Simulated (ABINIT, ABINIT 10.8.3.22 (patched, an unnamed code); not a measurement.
# A GW run on AlN (P6_3/mmc) in ABINIT, with inputs changed

Aim: change inputs of a GW run on AlN (P6_3/mmc) and see what moves.

Method: LDA and many-body steps on it, plane waves, in ABINIT 10.8.3.22 (patched build).

## (1) Set-up

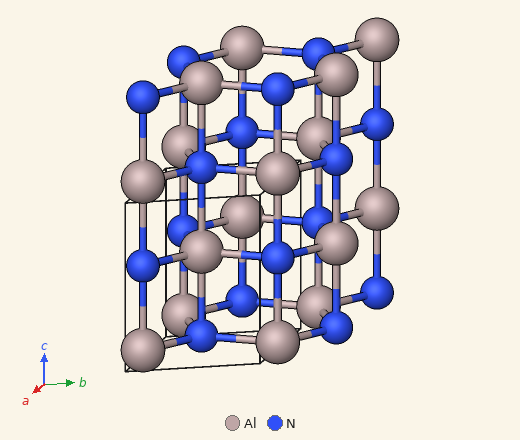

The cell as given, slightly off an axis (aluminium light grey, nitrogen blue). 2×2×2 cells are drawn.

The cell and positions are those that the Materials Project relaxed with its own functionals (PBE, PBE+U or r2SCAN), kept fixed. This is not the form that AlN usually takes at ambient conditions.

## (2) Screening, 3×3×2 mesh, 34 bands, screening to 114.3 eV

This step: ABINIT 10.8.3.22 (patched build); RPA screening on LDA, plane waves, norm-conserving pseudopotentials.

The RPA dielectric matrix is built and inverted for each q.

File run.abi:

```
acell 3*1.0 Angstrom
rprim 
  3.312115741816 -0.000000000004 0.000000000000
  -1.656057870905 2.868376372688 0.000000000000
  0.000000000000 0.000000000000 4.187563000000
ntypat 2
znucl 13 7
natom 4
typat 1 1 2 2
xred 
  0.333333333333 0.666666666667 0.750000000000
  0.666666666667 0.333333333333 0.250000000000
  0.333333333333 0.666666666667 0.250000000000
  0.666666666667 0.333333333333 0.750000000000
pp_dirpath "pseudos"
pseudos "Al.upf, N.upf"
ecut 36
ngkpt 3 3 2
nshiftk 1
shiftk 0 0 0
kptopt 1
chksymbreak 0
istwfk *1
occopt 1
irdwfk 1
optdriver 3
nband 34
ecuteps 4.2
inclvkb 2
awtr 1
symchi 1
indata_prefix "in"
outdata_prefix "out"
tmpdata_prefix "tmp"
```

Started as:

```
$ abinit run.abi > log
```

The program printed:

```text
.Version 10.8.3.22 of ABINIT. v10.8.2 released Aug 2026.

 Symmetries : space group P6_3/m m c (#194); Bravais hP (primitive hexag.)
[... echo of the input left out ...]
== DATASET  1 ==================================================================
-   mpi_nproc: 1, omp_nthreads: -1 (-1 if OMP is not activated)

--- !DatasetInfo
iteration_state: {dtset: 1, }
dimensions: {natom: 4, nkpt: 6, mband: 34, nsppol: 1, nspinor: 1, nspden: 1, mpw: 2794, }
cutoff_energies: {ecut:  36.0, pawecutdg:  -1.0, }
electrons: {nelect:   1.60000000E+01, charge:   0.00000000E+00, occopt:   1.00000000E+00, tsmear:   1.00000000E-02, }

 SCREENING: Calculation of the susceptibility and dielectric matrices

 Based on a program developped by R.W. Godby, V. Olevano, G. Onida, and L. Reining.
 Incorporated in ABINIT by V. Olevano, G.-M. Rignanese, and M. Torrent.
.Using double precision arithmetic ; gwpc =  8

[... cell and pseudopotentials left out ...]
--------------------------------------------------------------------------------

 ==== K-mesh for the wavefunctions ====
 Number of points in the irreducible wedge :     6
[... list of points left out ...]
 Together with 24 symmetry operations and time-reversal symmetry
 yields    18 points in the full Brillouin Zone.

 ==== Q-mesh for the screening function ====
 Number of points in the irreducible wedge :     6
[... list of points left out ...]
 Together with 24 symmetry operations and time-reversal symmetry
 yields    18 points in the full Brillouin Zone.

 setmesh: FFT mesh size selected  =    20x   20x   30
          total number of points  =        12000

 vcoul_init : cutoff-mode = AUXILIARY_FUNCTION
 q-points for optical limit:   1
     1)      0.000010    0.000020    0.000030

- screening: taking advantage of time-reversal symmetry
- Maximum band index for partially occupied states nbvw = 8
- Remaining bands to be divided among processors   nbcw = 26
- Number of bands treated by each node ~26

 Number of electrons calculated from density =   16.0000; Expected =   16.0000
 average of density, n =  0.059596
 r_s =    1.5882
 omega_plasma =   23.5486 [eV]

 calculating chi0 at frequencies [eV] :
  1    0.000000E+00    0.000000E+00
  2    0.000000E+00    2.354864E+01

--------------------------------------------------------------------------------
  q-point number  1        q = ( 0.000000, 0.000000, 0.000000) [r.l.u.]
--------------------------------------------------------------------------------
[... chi0 elements left out ...]
 For q-point:  0.000010 0.000020 0.000030
  dielectric constant =   4.8949
  dielectric constant without local fields =   5.3405

  Average fulfillment of the sum rule on Im[epsilon] for q-point    1 :     42.78  [%]
[... wings left out ...]
  q-point number  2        q = ( 0.333333, 0.000000, 0.000000) [r.l.u.]
--------------------------------------------------------------------------------
[... chi0 elements left out ...]
  Average fulfillment of the sum rule on Im[epsilon] for q-point    2 :     59.39  [%]

 [... 4 further q-points ...]
```

The job ended after 4.6 s (1 MPI rank of Arm Neoverse V2, shared host; peak memory 0.12 GiB).

Numbers from this step:

* ε∞ with local fields, on this mesh, along the program's q direction: 4.895
* the same without local fields: 5.340
* plasma frequency: 23.55 eV
* plane waves in the screening matrix: 109

Local fields lower ε∞ by 8 %. On a Γ-centred mesh this coarse the value itself is usually too large, while a short band sum pulls it down.

## (3) Base

The self-energy is evaluated for the states that the input lists, and the levels follow from it, in one-shot runs by the linearised quasiparticle equation.

This step: G0W0 on LDA, plane waves, norm-conserving pseudopotentials.

Edit run.abi of step 2 so:

```diff
@@ -25,8 +25,15 @@
 irdwfk 1
-optdriver 3
+optdriver 4
 nband 34
+gwcalctyp 0
+ecutsigx 36
+symsigma 1
+nkptgw 1
+kptgw 
+  0.0000000000 0.0000000000 0.0000000000
+bdgw 
+  6 10
 ecuteps 4.2
-inclvkb 2
-awtr 1
-symchi 1
+irdscr 1
+ppmodel 1
 indata_prefix "in"
```

Started as:

```
$ abinit run.abi > log
```

The program printed:

```text
.Version 10.8.3.22 of ABINIT. v10.8.2 released Aug 2026.

 Symmetries : space group P6_3/m m c (#194); Bravais hP (primitive hexag.)
[... echo of the input left out ...]
== DATASET  1 ==================================================================
-   mpi_nproc: 1, omp_nthreads: -1 (-1 if OMP is not activated)

--- !DatasetInfo
iteration_state: {dtset: 1, }
dimensions: {natom: 4, nkpt: 6, mband: 34, nsppol: 1, nspinor: 1, nspden: 1, mpw: 2794, }
cutoff_energies: {ecut:  36.0, pawecutdg:  -1.0, }
electrons: {nelect:   1.60000000E+01, charge:   0.00000000E+00, occopt:   1.00000000E+00, tsmear:   1.00000000E-02, }

 SIGMA: Calculation of the GW corrections

 Based on a program developped by R.W. Godby, V. Olevano, G. Onida, and L. Reining.
 Incorporated in ABINIT by V. Olevano, G.-M. Rignanese, and M. Torrent.
.Using double precision arithmetic ; gwpc =  8

[... cell and pseudopotentials left out ...]
--------------------------------------------------------------------------------

 ==== K-mesh for the wavefunctions ====
 Number of points in the irreducible wedge :     6
[... list of points left out ...]
 Together with 24 symmetry operations and time-reversal symmetry
 yields    18 points in the full Brillouin Zone.

 ==== Q-mesh for screening function ====
 Number of points in the irreducible wedge :     6
[... list of points left out ...]
 Together with 24 symmetry operations and time-reversal symmetry
 yields    18 points in the full Brillouin Zone.

 vcoul_init : cutoff-mode = AUXILIARY_FUNCTION
 q-points for optical limit:   1
     1)      0.000010    0.000020    0.000030
 setmesh: FFT mesh size selected  =    36x   36x   48
          total number of points  =        62208

 Number of electrons calculated from density =   16.0000; Expected =   16.0000
 average of density, n =  0.059596
 r_s =    1.5882
 omega_plasma =   23.5486 [eV]

 === KS Band Gaps ===
  >>>> For spin  1
   Minimum direct gap =   3.2978 [eV], located at k-point      :   0.0000  0.0000  0.0000
   Fundamental gap    =   3.2978 [eV], Top of valence bands at :   0.0000  0.0000  0.0000
                                       Bottom of conduction at :   0.0000  0.0000  0.0000
 SIGMA fundamental parameters:
 PLASMON POLE MODEL  1
 number of plane-waves for SigmaX                 2763
 number of plane-waves for SigmaC and W            109
 number of plane-waves for wavefunctions          2763
 number of bands                                    34
 number of independent spin polarizations            1
 number of spinorial components                      1
 number of k-points in IBZ                           6
 number of q-points in IBZ                           6
 number of symmetry operations                      24
 number of k-points in BZ                           18
 number of q-points in BZ                           18
 number of frequencies for dSigma/dE                 9
 frequency step for dSigma/dE [eV]                0.25
 number of omega for Sigma on real axis              0
 max omega for Sigma on real axis  [eV]           0.00
 zcut for avoiding poles [eV]                     0.10

 EPSILON^-1 parameters (SCR file):
 dimension of the eps^-1 matrix on file            109
 dimension of the eps^-1 matrix used               109
 number of plane-waves for wavefunctions          2763
 number of bands                                    34
 number of q-points in IBZ                           6
 number of frequencies                               2
 number of real frequencies                          1
 number of imag frequencies                          1

 matrix elements of self-energy operator (all in [eV])

 Perturbative Calculation

--- !SelfEnergy_ee
iteration_state: {dtset: 1, }
kpoint     : [   0.000,    0.000,    0.000, ]
spin       : 1
KS_gap     :    3.298
QP_gap     :    4.402
Delta_QP_KS:    1.104
data: !SigmaeeData |
     Band     E0 <VxcDFT>   SigX SigC(E0)      Z dSigC/dE  Sig(E)    E-E0       E
        6   5.877 -16.550 -20.610   3.846   0.796  -0.257 -16.720  -0.171   5.706
        7   5.877 -16.550 -20.610   3.846   0.796  -0.257 -16.720  -0.171   5.706
        8   7.479 -17.371 -20.916   3.674   0.799  -0.251 -17.268   0.103   7.582
        9  10.777 -12.544  -7.617  -3.457   0.821  -0.217 -11.337   1.207  11.984
       10  11.740 -10.531  -5.315  -3.698   0.834  -0.200  -9.265   1.265  13.005

== END DATASET(S) ==============================================================
================================================================================

 -outvars: echo values of variables after computation  --------
           etotal      0.0000000000E+00
            nband          34
             nkpt           6
          spgroup         194
 [... the other variables as echoed above ...]

 Calculation completed.
```

It took 2.3 s on 1 MPI rank; peak memory 0.13 GiB.

This step gave:

```yaml
g0w0_gap_on_the_points_computed: 4.402 eV
starting_gap_on_the_mesh: 3.298 eV
k_of_the_valence_top: 0, 0, 0
k_of_the_conduction_bottom: 0, 0, 0
z_at_the_valence_top: 0.799
z_at_the_conduction_bottom: 0.821
least_direct_g0w0_gap_on_the_computed_points: 4.402 eV
```

The gap on the mesh goes from 3.30 eV to 4.40 eV, a correction of +1.10 eV.

## (4) Smaller part of the screening matrix

Edit run.abi of step 3 so:

```diff
@@ -35,3 +35,3 @@
   6 10
-ecuteps 4.2
+ecuteps 2.1
 irdscr 1
```

Started as:

```
$ abinit run.abi > log
```

The program printed:

```text
.Version 10.8.3.22 of ABINIT. v10.8.2 released Aug 2026.

 Symmetries : space group P6_3/m m c (#194); Bravais hP (primitive hexag.)
[... echo of the input left out ...]
== DATASET  1 ==================================================================
-   mpi_nproc: 1, omp_nthreads: -1 (-1 if OMP is not activated)

--- !DatasetInfo
iteration_state: {dtset: 1, }
dimensions: {natom: 4, nkpt: 6, mband: 34, nsppol: 1, nspinor: 1, nspden: 1, mpw: 2794, }
cutoff_energies: {ecut:  36.0, pawecutdg:  -1.0, }
electrons: {nelect:   1.60000000E+01, charge:   0.00000000E+00, occopt:   1.00000000E+00, tsmear:   1.00000000E-02, }

 SIGMA: Calculation of the GW corrections

 Based on a program developped by R.W. Godby, V. Olevano, G. Onida, and L. Reining.
 Incorporated in ABINIT by V. Olevano, G.-M. Rignanese, and M. Torrent.
.Using double precision arithmetic ; gwpc =  8

[... cell and pseudopotentials left out ...]
--------------------------------------------------------------------------------

 ==== K-mesh for the wavefunctions ====
 Number of points in the irreducible wedge :     6
[... list of points left out ...]
 Together with 24 symmetry operations and time-reversal symmetry
 yields    18 points in the full Brillouin Zone.

 ==== Q-mesh for screening function ====
 Number of points in the irreducible wedge :     6
[... list of points left out ...]
 Together with 24 symmetry operations and time-reversal symmetry
 yields    18 points in the full Brillouin Zone.

 vcoul_init : cutoff-mode = AUXILIARY_FUNCTION
 q-points for optical limit:   1
     1)      0.000010    0.000020    0.000030
 setmesh: FFT mesh size selected  =    36x   36x   48
          total number of points  =        62208

 Number of electrons calculated from density =   16.0000; Expected =   16.0000
[...]
number of q-points in IBZ                           6
 number of symmetry operations                      24
 number of k-points in BZ                           18
 number of q-points in BZ                           18
 number of frequencies for dSigma/dE                 9
 frequency step for dSigma/dE [eV]                0.25
 number of omega for Sigma on real axis              0
 max omega for Sigma on real axis  [eV]           0.00
 zcut for avoiding poles [eV]                     0.10

 EPSILON^-1 parameters (SCR file):
 dimension of the eps^-1 matrix on file            109
 dimension of the eps^-1 matrix used                41
 number of plane-waves for wavefunctions          2763
 number of bands                                    34
 number of q-points in IBZ                           6
 number of frequencies                               2
 number of real frequencies                          1
 number of imag frequencies                          1

 matrix elements of self-energy operator (all in [eV])

 Perturbative Calculation

--- !SelfEnergy_ee
iteration_state: {dtset: 1, }
kpoint     : [   0.000,    0.000,    0.000, ]
spin       : 1
KS_gap     :    3.298
QP_gap     :    4.326
Delta_QP_KS:    1.029
data: !SigmaeeData |
     Band     E0 <VxcDFT>   SigX SigC(E0)      Z dSigC/dE  Sig(E)    E-E0       E
        6   5.877 -16.550 -20.610   3.814   0.807  -0.239 -16.748  -0.198   5.678
        7   5.877 -16.550 -20.610   3.814   0.807  -0.239 -16.748  -0.198   5.678
        8   7.479 -17.371 -20.916   3.602   0.814  -0.229 -17.324   0.047   7.526
        9  10.777 -12.544  -7.617  -3.632   0.831  -0.204 -11.469   1.075  11.852
       10  11.740 -10.531  -5.315  -3.722   0.837  -0.194  -9.280   1.251  12.990

== END DATASET(S) ==============================================================
================================================================================

 -outvars: echo values of variables after computation  --------
           etotal      0.0000000000E+00
            nband          34
             nkpt           6
          spgroup         194
 [... the other variables as echoed above ...]

 Calculation completed.
```

Wall time 2 s (1 MPI rank); peak memory 0.13 GiB.

This step gave:

| Property | Result |
| --- | --- |
| G0W0 gap on the points computed | 4.326 eV |
| starting gap on the mesh | 3.298 eV |
| k of the valence top | 0, 0, 0 |
| k of the conduction bottom | 0, 0, 0 |
| Z at the valence top | 0.814 |
| Z at the conduction bottom | 0.831 |
| least direct G0W0 gap on the computed points | 4.326 eV |

## (5) Another k mesh than the file's

Edit run.abi of step 4 so:

```diff
@@ -17,3 +17,3 @@
 ecut 36
-ngkpt 3 3 2
+ngkpt 4 4 3
 nshiftk 1
@@ -35,3 +35,3 @@
   6 10
-ecuteps 2.1
+ecuteps 4.2
 irdscr 1
```

Started as:

```
$ abinit run.abi > log
```

The program printed:

```text
.Version 10.8.3.22 of ABINIT. v10.8.2 released Aug 2026.

 Symmetries : space group P6_3/m m c (#194); Bravais hP (primitive hexag.)
================================================================================
 Values of the parameters that define the memory need of the present run
     intxc =       0    ionmov =       0      iscf =       7    lmnmax =       6
     lnmax =       6     mgfft =      45  mpssoang =       3    mqgrid =    3001
     natom =       4  nloc_mem =       1    nspden =       1   nspinor =       1
    nsppol =       1      nsym =      24    n1xccc =    2501    ntypat =       2
    occopt =       1   xclevel =       1
-    mband =          34        mffmem =           1         mkmem =           8
       mpw =        2800          nfft =       58320          nkpt =           8
================================================================================
  Rough estimation (10% accuracy) of disk space for files :
================================================================================

--------------------------------------------------------------------------------
------------- Echo of variables that govern the present computation ------------
--------------------------------------------------------------------------------
 -outvars: echo values of preprocessed input variables --------
            acell      1.8897261259E+00  1.8897261259E+00  1.8897261259E+00 Bohr

             bdgw           6      10
      chksymbreak           0
             ecut      3.60000000E+01 Hartree
          ecuteps      4.20000000E+00 Hartree
         ecutsigx      3.60000000E+01 Hartree
          ecutwfn      3.60000000E+01 Hartree
-          fftalg         112
           irdscr           1
           irdwfk           1

              ixc       -1012
[...]
SIGMA: Calculation of the GW corrections

 Based on a program developped by R.W. Godby, V. Olevano, G. Onida, and L. Reining.
 Incorporated in ABINIT by V. Olevano, G.-M. Rignanese, and M. Torrent.
.Using double precision arithmetic ; gwpc =  8

 Real(R)+Recip(G) space primitive vectors, cartesian coordinates (Bohr,Bohr^-1):
 R(1)=  6.2589916  0.0000000  0.0000000  G(1)=  0.1597701  0.0922433  0.0000000
 R(2)= -3.1294958  5.4204458  0.0000000  G(2)=  0.0000000  0.1844867  0.0000000
 R(3)=  0.0000000  0.0000000  7.9133472  G(3)=  0.0000000  0.0000000  0.1263688
 Unit cell volume ucvol=  2.6847237E+02 bohr^3
 Angles (23,13,12)=  9.00000000E+01  9.00000000E+01  1.20000000E+02 degrees

--- Pseudopotential description ------------------------------------------------
- Al Generated using ONCVPSP code by D. R. Hamann
- 13.00000   3.00000  180309                  znucl, zion, pspdat
12 -1012 2 -1 1854                            pspcod,pspxc,lmax,lloc,mmax
     nproj     2     2     2
  pspatm : epsatm=    0.57439143
         --- l  ekb(1:nproj) -->
[...]
pspatm: atomic psp has been read  and splines computed

- N Generated using ONCVPSP code by D. R. Hamann
-  7.00000   5.00000  180309                  znucl, zion, pspdat
12 -1012 1 -1 1058                            pspcod,pspxc,lmax,lloc,mmax
     nproj     2     2     0
  pspatm : epsatm=    5.30777321
         --- l  ekb(1:nproj) -->
             0    7.408032    0.617798
             1   -4.361519   -1.032581
 pspatm: atomic psp has been read  and splines computed

   1.88229268E+02                                ecore*ucvol(ha*bohr**3)
--------------------------------------------------------------------------------

--- !ERROR
message: |
    Cannot continue, basic dimensions/parameters reported in the header do not agree with input file.
    Check consistency between the content of the WFK external file and the input file.

--- from the log ---
Cannot continue, basic dimensions/parameters reported in the header do not agree with input file.
    Check consistency between the content of the WFK external file and the input file.
```

It took 1.1 s on 1 MPI rank; peak memory 0.05 GiB.

The run stopped with an error after 1.1 s.

The program's words: Cannot continue, basic dimensions/parameters reported in the header do not agree with input file. Check consistency between the content of the WFK external file and the input file.

The fault put into this input: another k mesh than the file's.

## (6) Side by side

Times are wall times on 1 MPI rank of Arm Neoverse V2, shared host, good to a factor of about two. A run's time includes the screening step that it read.

```tsv
run	mesh	bands	screening cutoff (eV)	DFT gap (eV)	gap on the mesh (eV)	direct (eV)	ε∞ used	time
base	3×3×2	34	114.3	3.298	4.402	4.402	4.89	6.8 s
smaller part of the screening matrix	3×3×2	34	57.1	3.298	4.326	4.326	4.89	6.5 s
```

## (7) Summary of results

| Property | Result |
| --- | --- |
| base | 4.402 eV |
| smaller part of the screening matrix | 4.326 eV |
| known limits | not at the basis limit; coarse k mesh |

Smaller part of the screening matrix: −0.076 eV against base (keys changed: ecuteps). Bands and cutoff are finite, so the gap is not at the basis limit. The miss can reach some tenths of an eV and take either sign; the mesh is an error of its own. In the G0W0 runs levels were corrected at 1 k point alone, so a gap called «on the mesh» is the least over those, and an edge elsewhere would be missed. The 3×3×2 mesh is coarse for this cell, which bears on the long-range parts of exchange and screening.

[Paths, hosts, dates, memory and timing lines, banners, echoed tables and standing remarks are left out of the program output.]

[Logs are printed without paths, hosts, clocks, repeated set-up lines and the standing remarks that a program may print on its own settings, such as how far it seeks lower states.]

[Runs of the session that timed out or met a known fault of the program may be left out.]

[Hosts, paths, dates, database ids (printed as entryN), source tags and the programs' standing remarks are cut or masked in the printed files.]

[G0W0 gaps are taken among the corrected bands and points alone; a level outside them can change the order at an edge.]

[Where the unnamed code stands beside ABINIT at settings called matched, ABINIT's density can come from a denser mesh and the files from another edition; pairs whose starting gaps differed by over 0.03 eV were left out, so agreement reads better than it is.]
